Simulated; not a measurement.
# The cluster S₄−: the relaxed shape and its frontier levels

Aim: characterise the cluster S₄− as a doublet: its structure, frontier levels and distribution of charge and spin.

Computed with an electronic-structure code, Gaussian basis. Level: UKS PBE0-D4/def2-TZVPD.

The runs, in order: a search for the lowest solution at PBE0-D4/def2-SVP; a single point at PBE0-D4/def2-TZVPD.

**1. The geometry**

The geometry is that of the doublet, from an earlier relaxation (PBE-D4/def2-TZVPD). At that level it is the lowest of the isomers that a small search found.

4 atoms, charge -1, spin multiplicity 2.

Atoms are counted from 1 here; the program's logs count them from 0.

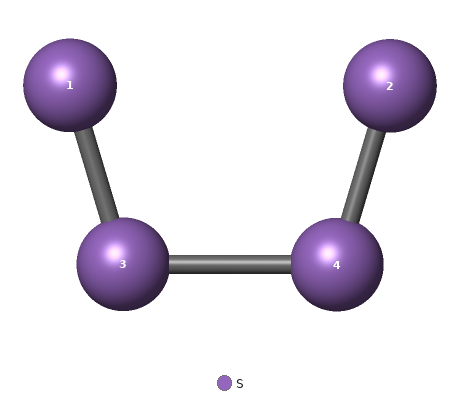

The structure; sulfur purple; atoms are numbered from 1 in the order of the file.

The ion is computed in the gas phase, without counter-ions or solvent.

Bonds by kind at the end (by distance):

| bond | count | shortest (Å) | longest (Å) |
| --- | --- | --- | --- |
| S–S | 3 | 1.970 | 2.249 |

**2. Searching for the lowest solution, PBE0-D4/def2-SVP**

start.molden holds the orbitals of an earlier run on this state, given as this run's starting guess.

in.yaml reads:

```yaml
crystal:
  periodic: [false, false, false]
  atoms:
    - {symbol: S, position_ang: [-0.663794, 1.813142, 0.004115]}
    - {symbol: S, position_ang: [1.893022, -0.379710, -0.020310]}
    - {symbol: S, position_ang: [-1.467984, 0.015182, 0.016384]}
    - {symbol: S, position_ang: [0.238755, -1.448615, -0.000190]}
basis:
  gaussian: {orbitals: def2-SVP, initial_orbitals: start.molden}
total_charge: -1
magnetization: {spin_polarized: true, initial_magnetization: 1}
hamiltonian: {xc: pbe0, dispersion: d4}
output: {orbitals: {seedname: orbitals}}
```

The run is started by

```sh
> dft run in.yaml --threads 4 --pin off --events-out ev --progress --plain --max-ram 3916MiB
```

Output:

```text
Functional definition: PBE0
  name "PBE0"
  cite "Adamo & Barone, J. Chem. Phys. 110, 6158 (1999) doi:10.1063/1.478522"
  cite "Perdew, Burke & Ernzerhof, Phys. Rev. Lett. 77, 3865 (1996) doi:10.1103/PhysRevLett.77.3865"
  parent pbe
  parameter a = 0.25
  parameter kappa = 0.804
  parameter beta = 0.06672455060314922
  exchange = (1 - a)*pbe_x(kappa = kappa, mu = beta*pi^2/3) + a*exact_x
  correlation = pbe_c(beta = beta)
646 factors; integrals over basis functions are off by at most 9.9e-4 eV
mean field evaluation 1: about -43314.1342 eV, gradient 7.0e0 eV
mean field evaluation 2: about -43314.4136 eV, gradient 2.6e-1 eV
mean field evaluation 4: about -43314.4166 eV, gradient 1.0e-3 eV
mean field evaluation 8: about -43311.8621 eV, gradient 2.0e1 eV
mean field evaluation 16: about -43314.4166 eV, gradient 1.2e-2 eV
mean field evaluation 32: about -43314.4008 eV, gradient 1.0e0 eV
mean field -43314.41661907 eV, -1591.7754511848 hartree, gradient 2.7e-5 eV, S^2 0.751771; 3 other end points of the search recorded, 0 dependent functions left out
reference -43314.41663265 eV, -1591.7754516840 hartree; 33, 32 occupied and 39, 40 virtual orbitals, 646 factors
Total energy: -43314.60164417 eV, -1591.7822507316 hartree
```

It took 1.8 s on 4 threads of Arm Neoverse V2, shared host.

Report: HOMO -0.36 eV, LUMO 1.82 eV (over both spins); ⟨S²⟩ 0.752 (pure: 0.75).

**3. Single point, PBE0-D4/def2-TZVPD**

in.yaml, as its differences from that of step 2:

```diff
@@ -8,3 +8,3 @@
 basis:
-  gaussian: {orbitals: def2-SVP, initial_orbitals: start.molden}
+  gaussian: {orbitals: def2-TZVPD, initial_orbitals: start.molden}
 total_charge: -1
@@ -12,2 +12,3 @@
 hamiltonian: {xc: pbe0, dispersion: d4}
-output: {orbitals: {seedname: orbitals}}
+scf: {omitted_lower_state_checks: [starts]}
+output: {forces: true, orbitals: {seedname: orbitals}}
```

Launched as before.

Output (excerpt; [...] marks lines left out):

```text
Functional definition: PBE0
  name "PBE0"
  cite "Adamo & Barone, J. Chem. Phys. 110, 6158 (1999) doi:10.1063/1.478522"
  cite "Perdew, Burke & Ernzerhof, Phys. Rev. Lett. 77, 3865 (1996) doi:10.1103/PhysRevLett.77.3865"
  parent pbe
[...]
1260 factors; their error is unknown
[...]
mean field -43330.21359119 eV, -1592.3559792024 hartree, gradient 2.5e-5 eV, S^2 0.755640; 0 other end points of the search recorded, 0 dependent functions left out
[...]
reference -43330.21363233 eV, -1592.3559807146 hartree; 33, 32 occupied and 151, 152 virtual orbitals, 1260 factors
Total energy: -43330.39864385 eV, -1592.3627797623 hartree
Atom 0 at    -0.663794     1.813142     0.004115 Å, force    -0.203148    -0.481668     0.003255 eV/Å
Atom 1 at     1.893022    -0.379710    -0.020310 Å, force    -0.445144    -0.274295     0.005286 eV/Å
Atom 2 at    -1.467984     0.015182     0.016384 Å, force     0.727405     0.032010    -0.008397 eV/Å
Atom 3 at     0.238755    -1.448615    -0.000190 Å, force    -0.079114     0.723953    -0.000144 eV/Å
Dipole moment:    -0.245615    -0.286400     0.003236 e Å
Checks for a lower state left out: starts
```

It took 6 s on 4 threads of Arm Neoverse V2, shared host; peak memory 0.7 GiB.

Report: HOMO -0.98 eV, LUMO 1.20 eV (over both spins); ⟨S²⟩ 0.756 (pure: 0.75).

Mulliken charges, from this run's orbitals:

| atom | value (e) |
| --- | --- |
| S1 | -0.42 |
| S2 | -0.42 |
| S3 | -0.08 |
| S4 | -0.08 |

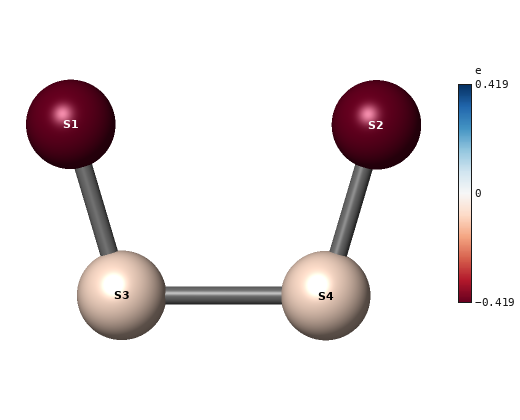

Mulliken charges, from this run's orbitals, as colours on the atoms.

Mulliken spin populations:

| atom | value (e) |
| --- | --- |
| S1 | 0.25 |
| S2 | 0.25 |
| S3 | 0.25 |
| S4 | 0.25 |

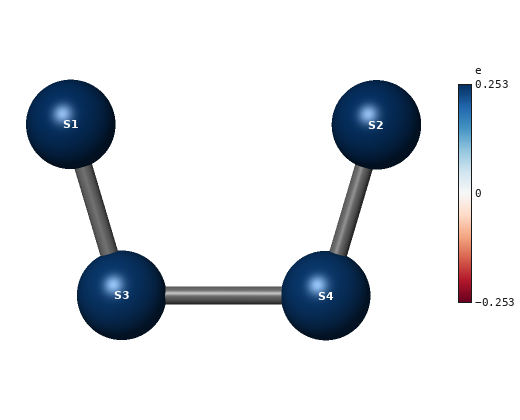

Mulliken spin populations, as colours on the atoms.

Largest Mayer bond orders: S1–S3 1.40; S2–S4 1.40; S3–S4 0.84; S1–S4 0.23; S2–S3 0.23; S1–S2 0.21.

**4. Outcome**

| quantity | value |
| --- | --- |
| point group | C2v |
| commonest bond | S–S, 3 of mean length 2.063 Å |
| HOMO, LUMO at PBE0-D4/def2-TZVPD (over both spins) | -0.98, 1.20 eV |
| ⟨S²⟩ | 0.756 |

In words: No usable vibrations, so a minimum isn't proven. Whether this spin is the lowest isn't tested here.
